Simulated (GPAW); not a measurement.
# Cost against accuracy in the optics of MoI2O2 (model structure), part 2 of 2

How far do the settings move the optical read-outs of MoI2O2 (model structure)? The structure is a model built here, which may or may not match a known phase. The cell given below was relaxed beforehand with the unnamed code.

GPAW 26.7.0; DFT, PBE, plane-wave PAW (GPAW data sets), scalar-relativistic, RPA, optical limit.

So far. Step 6 (Carrier damping, 0.4 eV): The strongest peak stays at 1.32 eV. Step 7 (Fewer bands): The strongest peak stays at 1.32 eV.

**8. Coarser mesh, 6×6×1**

The spectrum is a sum over the zone, so the mesh is the first thing to converge.

This step: DFT, PBE, plane-wave PAW (GPAW data sets), scalar-relativistic, bands at fixed density (GPAW 26.7.0).

File nscf.py:

```python
from ase.dft.bandgap import bandgap
from gpaw import GPAW, FermiDirac

calc = GPAW('gs.gpw').fixed_density(kpts={'size': (6, 6, 1), 'gamma': True}, nbands=55, convergence={'bands': 49},
                                    occupations=FermiDirac(0.05), txt='nscf.txt')
print('gap (eV)', bandgap(calc, output=None)[0])
print('direct gap (eV)', bandgap(calc, direct=True, output=None)[0])
calc.write('full.gpw', mode='all')
```

Started as:

```console
> OMP_NUM_THREADS=1 python nscf.py
```

Numbers of over 12 decimals in the logs are rounded to 6 here.

The log of the run:

```text
Diagonalizing LCAO Hamiltonian
Converting LCAO to pw mode
convergence criteria:
- Maximum integral of absolute [eigenst]ate change: 4e-08 eV^2 / valence electron
maximum number of iterations: 150

SCF iterations
|iter     |      energy | eigst |  dens |
|iter:   1||             | +3.07 |       |
|iter:   2||             | +1.73 |       |
|iter:   3||             | +0.88 |       |
[...]
|iter:  13||             | -6.75 |       |
|iter:  14||             | -7.25 |       |
|iter:  15||             | -7.72c|       |
SCF steps: 15
  __  _  _
 | _ |_)|_||  |
 |__||  | ||/\| - 26.7.0

Versions:
  Python: 3.12.14
  ASE:    3.29.0
  Numpy:  2.5.5
  Scipy:  1.18.1
  Libxc:  7.0.0

Input parameters:
  mode=PW(ecut=450.000000),
  convergence={'bands': 49},
  gpts=array([ 20,  20, 105]),
  kpts=MonkhorstPack(size=(6, 6, 1), gamma=True),
  maxiter=150,
  nbands=55,
  occupations=Occupations(name='fermi-dirac', width=0.05, fixmagmom=False),
  parallel={},
  xc=XC(name='PBE')

--- standard output ---
gap (eV) 0.0
direct gap (eV) 0.0
```

**9. Dielectric function on the coarser mesh, 6×6×1**

A change of the response mesh tests the sum over the zone.

This step: DFT, PBE, plane-wave PAW (GPAW data sets), scalar-relativistic, RPA, optical limit (GPAW 26.7.0).

File df.py:

```python
from gpaw.response.df import DielectricFunction

df = DielectricFunction('full.gpw', frequencies={'type': 'nonlinear', 'domega0': 0.03, 'omega2': 8},
                        ecut=80,
                        eta=0.2,
                        nbands=49,
                        truncation='2D',
                        rate=0.05,
                        txt='df.txt')
for direction in ['x']:
    df.get_polarizability(xc='RPA', direction=direction, filename=f'df_{direction}.csv')
```

Started as:

```console
> OMP_NUM_THREADS=1 python df.py
```

The log of the run:

```text
Using integrator: PointIntegrator
NonLinearFrequencyDescriptor(from 0.000 to 77.986 eV, 517 points)
Nonperiodic BCs:  [False False  True]
Using integrator: PointIntegrator
NonLinearFrequencyDescriptor(from 0.000 to 77.986 eV, 517 points)
Nonperiodic BCs:  [False False  True]
Using integrator: PointIntegrator

Calculating chi0 body with:
    Ground state adapter containing:
    Number of spins: 1
    Number of kpoints: 36
    Number of irreducible kpoints: 16
    Number of completely occupied states: 19
    Number of partially occupied states: 23

[...]
Integral kind: spectral function wings

Calculating drude chi0 with:
    Number of frequency points:517
    Plasma frequency decay rate: 0.05 eV

    Ground state adapter containing:
    Number of spins: 1
    Number of kpoints: 36
    Number of irreducible kpoints: 16
    Number of completely occupied states: 19
    Number of partially occupied states: 23

Symmetries of q_c:
    Direct symmetries (Uq -> q): 8
    Indirect symmetries (TUq -> q): 0
In total 8 allowed symmetries.

16 groups of equivalent kpoints. 55.555556% reduction.

Integral kind: intraband
Plasma frequency:
[[1.99+0.j 0.  +0.j 0.  +0.j]
 [0.  +0.j 1.99-0.j 0.  +0.j]
 [0.  +0.j 0.  +0.j 0.  +0.j]]
```

The sum runs over mesh points 0.28 Å⁻¹ apart with no interpolation, so peaks are partly noise of the mesh, and the Drude plasma energy, a sum over the Fermi surface, isn't converged.

The absorbance of the free sheet has structure finer than the step of the table below, so its rows give means over 0.5 eV, whole bins alone (the curve runs from 0.305 to 9.48 eV). Peaks (eV: height): base run 1.31: 15.0, 9.15: 11.6; dielectric function on the coarser mesh, 6×6×1 1.28: 24.0, 5.61: 6.01, 7.10: 9.29, 9.15: 11.4.

The runs together. Absorbance of the free sheet against photon energy; means over each step:

| photon energy (eV) | base run (%) | dielectric function on the coarser mesh, 6×6×1 (%) |
| --- | --- | --- |
| 1.0 | 6.47 | 12.1 |
| 1.5 | 11.6 | 15.3 |
| 2.0 | 5.72 | 4.86 |
| 2.5 | 3.52 | 3.42 |
| 3.0 | 3.18 | 4.11 |
| 3.5 | 3.24 | 3.48 |
| 4.0 | 3.64 | 3.68 |
| 4.5 | 4.10 | 4.55 |
| 5.0 | 3.52 | 4.63 |
| 5.5 | 4.29 | 5.25 |
| 6.0 | 4.61 | 4.08 |
| 6.5 | 4.18 | 3.50 |
| 7.0 | 5.42 | 7.48 |
| 7.5 | 7.09 | 6.39 |
| 8.0 | 9.29 | 7.91 |
| 8.5 | 10.8 | 9.58 |
| 9.0 | 11.3 | 10.5 |

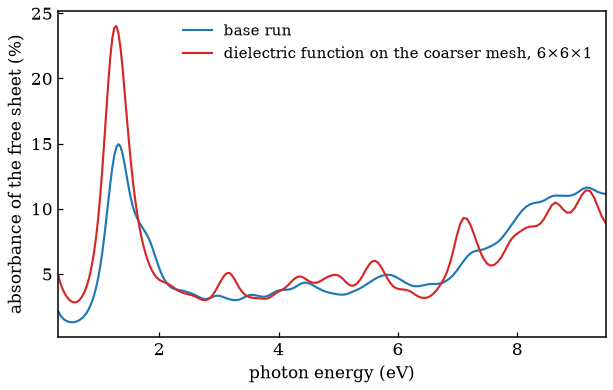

Absorbance of the free sheet against photon energy.

**10. Summary of results**

```yaml
strongest_absorbance_peak: 1.32 eV
peak_absorbance: 15.0 %
```

In words: In the base run the highest peak of the absorbance, the carriers’ rise at the lowest energies apart, is 15.0 % of normally incident light, at 1.32 eV (E ∥ x, up to 9 eV). The carriers' damping of 0.05 eV is typed, not computed; it shapes the response at the lowest energies. The run has no spin polarisation; magnetic order or correlation, untested here, could change the spectrum. Spin-orbit coupling is left out although heavy atoms are present. The sum runs over mesh points, so small or evenly spaced maxima can still be ripples of the mesh. The curves end at 9 eV, about where the summed bands run out. GPAW gives the polarisability directly, with the Coulomb interaction cut off across the sheet. In this version of GPAW the matrix elements of the optical limit are incomplete, which can lower ε − 1 by up to a tenth where first-row anions or d states rule, and shift it by more in d metals. GPAW's carrier term has the form −ωp²/(ω + i·rate)², which damps like twice the rate and fails at low energy, so the curves leave the lowest energies out.

[Machine, clock and banner lines and Python warnings are left out of the logs.]

[Logs are printed without paths, hosts, clocks, repeated set-up lines and the standing remarks that a program may print on its own settings, such as how far it seeks lower states.]

[Hosts, paths, dates, database ids (printed as entryN), source tags and the programs' standing remarks are cut or masked in the printed files.]
